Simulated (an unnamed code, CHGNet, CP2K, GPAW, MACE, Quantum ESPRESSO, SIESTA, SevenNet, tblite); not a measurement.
## ScB2(011) slab (81 atoms) in CP2K

Aim: run ScB2(011) slab (81 atoms) in CP2K and see how near its forces come to a plane-wave reference.

Calculated with CP2K 2026.2; the method is named at each step.

## Step 1: The structure

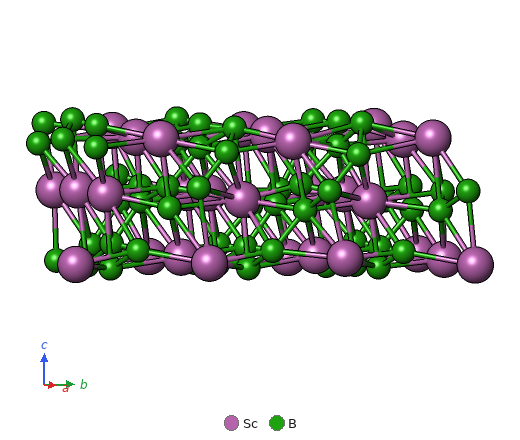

The cell as given, from the side, with the c axis up (scandium purple, boron green). Some periodic images of atoms are drawn too.

The cell holds 81 atoms: 27 Sc and 54 B. Its edges and angles: a = 9.450 Å, b = 14.171 Å, c = 19.031 Å, α = 90.0°, β = 90.0°, γ = 70.5°. It derives from ScB2 (P6/mmm (measured, COD)). P6/mmm (COD entry) ScB2 (cell 3.15, 3.15, 3.52, 90, 90, 120), (011) slab of 3 repeat layers, 3 x 3 surface cells, 14 Å of vacuum; atoms within 1.94 Å of the bottom held; every coordinate displaced by a Gaussian of 0.09 Å. Then every atom was moved at random, 0.05 Å r.m.s. a Cartesian component. Vacuum lies along c.

The yardstick, on the same geometry:

- method: Kohn-Sham DFT, PBE, SSSP efficiency 1.3.0 pseudopotentials, plane waves (Quantum ESPRESSO 7.5); sssp-pbe-1.3.0-efficiency, cutoffs 60/480 Ry, Γ point
- r.m.s. force component: 1.457 eV/Å
- longest force: 4.955 eV/Å
- time: 6.4 min on 4 MPI ranks of Arm Neoverse V2, shared host
- CPU time: 26 min

## Step 2: PBE, DZVP-MOLOPT-SR, 800/50 Ry, diagonalisation

Method: Kohn-Sham DFT, PBE, GTH-PBE pseudopotentials, Gaussian and plane waves, DZVP-MOLOPT-SR-GTH, diagonalisation.

input.inp reads:

```
&GLOBAL
  PROJECT cell
  RUN_TYPE ENERGY_FORCE
  PRINT_LEVEL LOW
&END GLOBAL
&FORCE_EVAL
  METHOD QS
  &DFT
    BASIS_SET_FILE_NAME BASIS_MOLOPT
    POTENTIAL_FILE_NAME GTH_POTENTIALS
    &MGRID
      CUTOFF 800
      REL_CUTOFF 50
      NGRIDS 5
    &END MGRID
    &QS
      EPS_DEFAULT 1.0E-12
    &END QS
    &SCF
      SCF_GUESS ATOMIC
      EPS_SCF 1.0E-06
      MAX_SCF 200
      ADDED_MOS 43
      &DIAGONALIZATION
        ALGORITHM STANDARD
      &END DIAGONALIZATION
      &SMEAR ON
        METHOD FERMI_DIRAC
        ELECTRONIC_TEMPERATURE [K] 580
      &END SMEAR
      &MIXING
        METHOD BROYDEN_MIXING
        ALPHA 0.15
        NBROYDEN 8
      &END MIXING
      &PRINT
        &RESTART OFF
        &END RESTART
      &END PRINT
    &END SCF
    &XC
      &XC_FUNCTIONAL PBE
      &END XC_FUNCTIONAL
    &END XC
    &PRINT
      &MULLIKEN ON
      &END MULLIKEN
      &LOWDIN ON
      &END LOWDIN
      &HIRSHFELD ON
      &END HIRSHFELD
      &MO ON
        EIGENVALUES T
        OCCUPATION_NUMBERS T
        MO_INDEX_RANGE 219 242
        &EACH
          QS_SCF 0
        &END EACH
        ADD_LAST NUMERIC
      &END MO
    &END PRINT
  &END DFT
  &SUBSYS
    &CELL
      A 9.45000 0.00000 0.00000
      B 4.72500 13.36003 0.00000
      C 0.00000 0.00000 19.03125
    &END CELL
    &COORD
      Sc 10.83740 4.48109 7.31352
      B 9.44660 2.26453 7.73811
      B 1.41263 1.81736 7.01701
      Sc 1.50203 1.70327 9.52438
      B 1.47434 4.05624 10.00549
      B 9.24125 3.50060 9.22254
      Sc 9.16900 3.20414 11.67358
      B 1.26975 1.39733 11.88977
      B 9.47533 0.69312 11.42617
      Sc 4.47552 4.27174 7.26213
      B 2.93352 2.61416 7.62582
      B 4.67217 1.90167 6.99360
      Sc 4.41655 1.64702 9.65950
      B 4.45048 3.95831 9.76779
      B 3.05207 3.60908 9.14356
      Sc 2.97840 3.39786 11.67929
      B 4.58183 1.39452 12.17048
      B 3.02976 0.62178 11.26802
      Sc 12.57082 8.97380 7.50402
      B 10.99782 6.77888 7.73354
      B 2.96154 6.47801 6.94165
      Sc 3.05471 6.14241 9.44407
      B 12.38645 8.45677 9.88997
      B 10.88470 8.02911 9.14927
      Sc 10.95723 7.55977 11.60297
      B 2.97840 5.79785 12.06258
      B 10.75481 5.14668 11.24633
      Sc 7.79899 4.39919 7.38964
      B 5.98615 2.39826 7.81290
      B 7.77097 1.78877 7.03281
      Sc 7.81420 1.59198 9.67796
      B 7.64292 3.96272 9.88883
      B 6.16282 3.42097 9.31637
      Sc 6.34421 3.19238 11.59479
      B 7.77366 1.26252 12.11529
      B 6.03883 0.56139 11.55654
      Sc 6.22911 8.88215 7.24158
      B 4.69159 6.80466 7.67055
      B 6.22717 6.25757 7.02424
      Sc 6.17491 5.95483 9.57158
      B 6.22849 8.57260 9.65798
      B 4.81643 7.96057 9.02253
      Sc 4.67203 7.74441 11.71716
      B 6.02924 5.67734 11.99406
      B 4.51691 5.29191 11.27811
      Sc 14.05806 13.34627 7.26575
      B 12.47712 11.17967 7.70100
      B 4.57526 10.84474 6.84497
      Sc 4.80632 10.30072 9.47909
      B 13.95581 13.11167 9.88921
      B 12.49186 12.55335 9.14870
      Sc 12.52753 12.26143 11.71411
      B 4.50652 10.37754 11.99996
      B 12.23071 9.58141 11.16145
      Sc 9.26908 8.94254 7.45397
      B 7.67042 6.84047 7.71603
[... 21 atom lines left out ...]
      B 9.37005 12.49537 9.03356
      Sc 9.32276 12.19089 11.52989
      B 10.79625 10.17527 12.20569
      B 9.55163 9.66745 11.34681
    &END COORD
    &KIND Sc
      BASIS_SET DZVP-MOLOPT-SR-GTH-q11
      POTENTIAL GTH-PBE-q11
    &END KIND
    &KIND B
      BASIS_SET DZVP-MOLOPT-SR-GTH-q3
      POTENTIAL GTH-PBE-q3
    &END KIND
  &END SUBSYS
  &PRINT
    &FORCES ON
    &END FORCES
  &END PRINT
&END FORCE_EVAL
```

Started as:

```console
$ OMP_NUM_THREADS=1 mpirun -np 4 cp2k.psmp -i input.inp > output.txt
```

Numbers of over 12 decimals in the logs are rounded to 6 here.

Log:

```text
CP2K| version string:                                       CP2K version 2026.2
 CP2K| Input file name                                                 input.inp
 GLOBAL| Basis set file name                                        BASIS_MOLOPT
 GLOBAL| Potential file name                                      GTH_POTENTIALS
 GLOBAL| Run type                                                   ENERGY_FORCE
 GLOBAL| Total number of message passing processes                             4
 GLOBAL| Number of threads for this process                                    1
 TOTAL NUMBERS AND MAXIMUM NUMBERS
  Total number of            - Atomic kinds:                                   2
                             - Atoms:                                         81
                             - Shell sets:                                    81
                             - Shells:                                       486
                             - Primitive Cartesian functions:                378
                             - Cartesian basis functions:                   1593
                             - Spherical basis functions:                   1404
  Maximum angular momentum of- Orbital basis functions:                        3
                             - Local part of the GTH pseudopotential:          2
                             - Non-local part of the GTH pseudopotential:      3
 SCF PARAMETERS         Density guess:                                    ATOMIC
                        max_scf:                                             200
                        eps_scf:                                        1.00E-06
                        added MOs                                        43    0
                        Mixing method:                            BROYDEN_MIXING
                                                charge density mixing in g-space
                        Smear method:                                FERMI_DIRAC
                        Electronic temperature [K]:                        580.0
                        Electronic temperature [a.u.]:                  1.84E-03
                        Accuracy threshold:                             1.00E-10
 Extrapolation method: initial_guess
 Number of electrons:                                                        459
 Number of occupied orbitals:                                                230
 Number of molecular orbitals:                                               273
 Number of orbital functions:                                               1404
 Number of independent orbital functions:                                   1404
 SCF WAVEFUNCTION OPTIMIZATION
  Step     Update method      Convergence         Total energy    Change
     1 NoMix/Diag. 0.15E+00    1.93070328     -1428.5973985565 -1.43E+03
     2 Broy./Diag. 0.15E+00    0.13571792     -1413.6116629780  1.50E+01
     3 Broy./Diag. 0.15E+00    0.22738459     -1410.1366674876  3.47E+00
     4 Broy./Diag. 0.15E+00    0.08608816     -1403.6547548510  6.48E+00
[...]
38 Broy./Diag. 0.15E+00    0.00000122     -1413.4860643305 -9.49E-06
    39 Broy./Diag. 0.15E+00    0.00000095     -1413.4860803822 -1.61E-05
  *** SCF run converged in    39 steps ***
  Electronic density on regular grids:       -458.9999999998        0.0000000002
  Core density on regular grids:              458.9999999995       -0.0000000005
  Total charge density on r-space grids:       -0.0000000003
  Total charge density g-space grids:          -0.0000000003
  Overlap energy of the core charge distribution:               1.57545e-05
  Self energy of the core charge distribution:              -2720.985510
  Core Hamiltonian energy:                                    693.703442
  Hartree energy:                                             838.847264
  Exchange-correlation energy:                               -225.039702
  Electronic entropic energy:                                  -0.011590
  Fermi energy:                                                 0.017632
  Total energy:                                             -1413.486080
  Total energy (extrapolated to T->0):                      -1413.480285
 MO| EIGENVALUES AND OCCUPATION NUMBERS
 MO|
 MO|  Index      Eigenvalue [a.u.]        Eigenvalue [eV]             Occupation
 MO|    219               0.000560               0.015226               1.999816
 MO|    220               0.002012               0.054746               1.999595
 MO|    221               0.005871               0.159752               1.996694
[...]
MO|    241               0.046060               1.253358               0.000000
 MO|    242               0.047804               1.300803               0.000000
 MO| Sum:                                                             459.000000
 MO| E(Fermi):            0.017632 a.u.          0.479802 eV
 !-----------------------------------------------------------------------------!
                     Mulliken Population Analysis
 #  Atom  Element  Kind  Atomic population                           Net charge
       1     Sc       1         10.676570                              0.323430
       2     B        2          3.150352                             -0.150352
       3     B        2          3.098389                             -0.098389
[...]
# Total charge                            459.000000                  0.000000
 !-----------------------------------------------------------------------------!
 !-----------------------------------------------------------------------------!
                           Hirshfeld Charges
  #Atom  Element  Kind  Ref Charge     Population                    Net charge
      1       Sc     1      11.000         12.265                        -1.265
      2       B      2       3.000          2.307                         0.693
      3       B      2       3.000          2.342                         0.658
[...]
80       B      2       3.000          2.471                         0.529
     81       B      2       3.000          2.316                         0.684
  Total Charge                                                            0.000
 !-----------------------------------------------------------------------------!
 LOWDIN POPULATION ANALYSIS
 #  Atom  Element  Kind  Atomic population                           Net charge
[...]
80     B        2          2.817482                              0.182518
      81     B        2          3.041873                             -0.041873
 # Total charge                            459.000000                  0.000000
 ENERGY| Total FORCE_EVAL ( QS ) energy [hartree]          -1413.486030
 FORCES| Atomic forces [hartree/bohr]
 FORCES|   Atom     x               y               z               |f|
 FORCES|      1 -4.49266110E-03 -1.49360553E-02 -4.41532615E-03   1.62100233E-02
 FORCES|      2 -5.21527235E-02  2.89140022E-02 -3.95166818E-03   5.97623776E-02
 FORCES|      3  2.58814276E-02  2.09203405E-02  3.27945771E-02   4.67225131E-02
[...]
FORCES|     80  3.41187755E-02  7.77338067E-03 -4.06147283E-02   5.36103763E-02
 FORCES|     81 -5.91254354E-02 -1.91331938E-02 -5.76680195E-03   6.24111546E-02
 FORCES| Sum    -6.01808574E-06 -1.11565558E-05  3.61991885E-05
 FORCES| Total atomic force                                       3.83544957E-05
```

Banners, paths, timers and routine set-up lines are dropped from the logs unmarked, and long logs keep their key lines alone; longer cuts are marked.

Numbers from this run, and their distance from the reference:

| Quantity | Value |
| --- | --- |
| r.m.s. force component | 1.461 eV/Å |
| r.m.s. difference of force components | 17.96 meV/Å |
| longest difference of force vectors | 71.94 meV/Å |
| force difference over r.m.s. force | 1.232 % |
| slope of forces against the reference's | 1.003 |
| correlation of force components | 0.9999 |

Length of the force difference by element (eV/Å):

| element | atoms | mean | most |
| --- | --- | --- | --- |
| B | 54 | 0.029 | 0.072 |
| Sc | 27 | 0.024 | 0.066 |

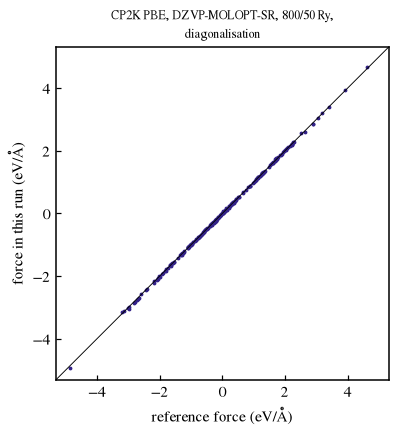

Force components against those of the reference; the line marks equality.

A closer look about B81, which has 7 bonded neighbours where the commonest count for B is 8: 10 atoms, nearest first, numbered in the order of the input, with positions taken from that point.

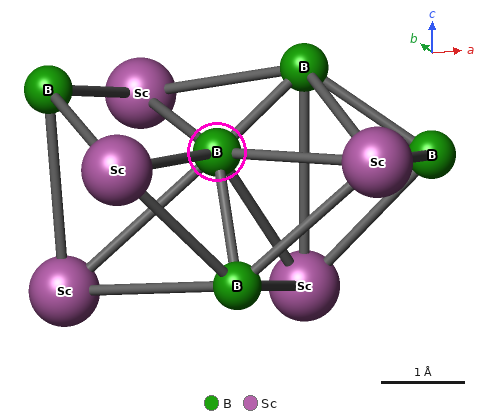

The atoms of the table, within 2.8 Å (arrows a, b, c point along x, y, z); some may hide others; the central atom is ringed.

| atom | x | y | z | distance (Å) | bonds | Mulliken charge (e) | Fx | Fy | Fz (eV/Å) |
| --- | --- | --- | --- | --- | --- | --- | --- | --- | --- |
| B81 | 0.00 | 0.00 | 0.00 | 0.00 | 7 | -0.20 | -3.04 | -0.98 | -0.30 |
| B80 | 1.24 | 0.51 | 0.86 | 1.60 | 6 | -0.09 | 1.75 | 0.40 | -2.09 |
| B59 | -0.13 | -1.32 | -1.35 | 1.90 | 9 | -0.03 | -1.59 | 3.03 | -0.06 |
| B71 | -1.93 | 0.66 | 0.76 | 2.18 | 5 | -0.11 | 0.04 | -1.02 | -2.01 |
| Sc76 | 1.32 | 0.75 | -1.91 | 2.44 | 12 | 0.20 | 0.37 | 1.31 | 0.33 |
| Sc79 | -0.23 | 2.52 | 0.18 | 2.54 | 9 | 0.18 | -0.38 | -1.07 | 1.36 |
| Sc25 | 1.41 | -2.11 | 0.26 | 2.55 | 9 | 0.05 | -0.62 | 0.89 | 1.76 |
| Sc67 | -1.70 | 0.78 | -1.79 | 2.59 | 12 | 0.43 | -0.81 | 0.39 | 0.36 |
| B54 | 2.68 | -0.09 | -0.19 | 2.69 | 7 | -0.26 | 2.07 | 1.17 | 2.12 |
| Sc61 | -1.85 | -2.01 | 0.35 | 2.75 | 9 | 0.41 | 0.84 | -0.18 | 0.68 |

Forces lie 1.2 % from the reference's.

## Step 3: PBE+D3(BJ), DZVP-MOLOPT-SR, 800/50 Ry, diagonalisation

Method: Kohn-Sham DFT, PBE+D3(BJ), GTH-PBE pseudopotentials, Gaussian and plane waves, DZVP-MOLOPT-SR-GTH, diagonalisation.

Changes to input.inp since step 2:

```diff
@@ -43,2 +43,10 @@
       &END XC_FUNCTIONAL
+      &VDW_POTENTIAL
+        POTENTIAL_TYPE PAIR_POTENTIAL
+        &PAIR_POTENTIAL
+          TYPE DFTD3(BJ)
+          PARAMETER_FILE_NAME dftd3.dat
+          REFERENCE_FUNCTIONAL PBE
+        &END PAIR_POTENTIAL
+      &END VDW_POTENTIAL
     &END XC
@@ -49,4 +57,2 @@
       &END LOWDIN
-      &HIRSHFELD ON
-      &END HIRSHFELD
       &MO ON
@@ -68,5 +74,6 @@
     &END CELL
-    &COORD
-[... 81 atom lines left out: the same atoms as in the first run ...]
-    &END COORD
+    &TOPOLOGY
+      COORD_FILE_NAME structure.xyz
+      COORD_FILE_FORMAT XYZ
+    &END TOPOLOGY
     &KIND Sc
```

structure.xyz reads:

```xyz
81

Sc 10.83740 4.48109 7.31352
B 9.44660 2.26453 7.73811
B 1.41263 1.81736 7.01701
Sc 1.50203 1.70327 9.52438
B 1.47434 4.05624 10.00549
B 9.24125 3.50060 9.22254
Sc 9.16900 3.20414 11.67358
B 1.26975 1.39733 11.88977
B 9.47533 0.69312 11.42617
Sc 4.47552 4.27174 7.26213
B 2.93352 2.61416 7.62582
B 4.67217 1.90167 6.99360
Sc 4.41655 1.64702 9.65950
B 4.45048 3.95831 9.76779
B 3.05207 3.60908 9.14356
Sc 2.97840 3.39786 11.67929
B 4.58183 1.39452 12.17048
B 3.02976 0.62178 11.26802
Sc 12.57082 8.97380 7.50402
B 10.99782 6.77888 7.73354
[... 57 atom lines left out ...]
B 9.37005 12.49537 9.03356
Sc 9.32276 12.19089 11.52989
B 10.79625 10.17527 12.20569
B 9.55163 9.66745 11.34681
```

Log:

```text
CP2K| version string:                                       CP2K version 2026.2
 CP2K| Input file name                                                 input.inp
 GLOBAL| Basis set file name                                        BASIS_MOLOPT
 GLOBAL| Potential file name                                      GTH_POTENTIALS
 GLOBAL| Run type                                                   ENERGY_FORCE
 GLOBAL| Total number of message passing processes                             4
 GLOBAL| Number of threads for this process                                    1
[... lines left out ...]
                        Smear method:                                FERMI_DIRAC
[... lines left out ...]
 Number of electrons:                                                        459
[... lines left out ...]
  Step     Update method    Convergence         Total energy    Change
[... lines left out ...]
  *** SCF run converged in    39 steps ***
[... lines left out ...]
  Fermi energy:                                                 0.017632
  Total energy:                                             -1414.157088
  Total energy (extrapolated to T->0):                      -1414.151292
[... lines left out ...]
 MO| E(Fermi):            0.017632 a.u.          0.479802 eV
[... lines left out ...]
       2     B        2          3.150352                             -0.150352
       3     B        2          3.098389                             -0.098389
[...]
# Total charge                            459.000000                  0.000000
 !-----------------------------------------------------------------------------!
 LOWDIN POPULATION ANALYSIS
 #  Atom  Element  Kind  Atomic population                           Net charge
[...]
80     B        2          2.817482                              0.182518
      81     B        2          3.041873                             -0.041873
 # Total charge                            459.000000                  0.000000
 ENERGY| Total FORCE_EVAL ( QS ) energy [hartree]          -1414.157037
 FORCES| Atomic forces [hartree/bohr]
 FORCES|   Atom     x               y               z               |f|
 FORCES|      1 -4.52811195E-03 -1.48551352E-02 -1.91371292E-03   1.56474003E-02
 FORCES|      2 -5.21494259E-02  2.89042992E-02 -2.83698082E-03   5.96914533E-02
 FORCES|      3  2.59085811E-02  2.09293879E-02  3.40324673E-02   4.76183020E-02
[...]
FORCES|     80  3.41276217E-02  7.72709908E-03 -4.18541349E-02   5.45542962E-02
 FORCES|     81 -5.91378166E-02 -1.91388110E-02 -6.85892845E-03   6.25349530E-02
 FORCES| Sum    -6.01808575E-06 -1.11565558E-05  3.61991885E-05
 FORCES| Total atomic force                                       3.83544957E-05
```

Compared with the plane-wave run:

| Property | Result |
| --- | --- |
| r.m.s. force component | 1.461 eV/Å |
| r.m.s. difference of force components | 43.41 meV/Å |
| longest difference of force vectors | 129.5 meV/Å |
| force difference over r.m.s. force | 2.978 % |
| slope of forces against the reference's | 1.002 |
| correlation of force components | 0.9996 |

Against the first run (1.2 %), the force difference from the reference is 3.0 %; the model has changed, so this is no error of the program alone.

(Continued in part 2 of 2.)

[Also dropped from logs without a mark: logging warnings of Python, and SIESTA's first energy breakdown and zero terms.]

[Logs are printed without paths, hosts, clocks, repeated set-up lines and the standing remarks that a program may print on its own settings, such as how far it seeks lower states.]

[Hosts, paths, dates, database ids (printed as entryN), source tags and the programs' standing remarks are cut or masked in the printed files.]
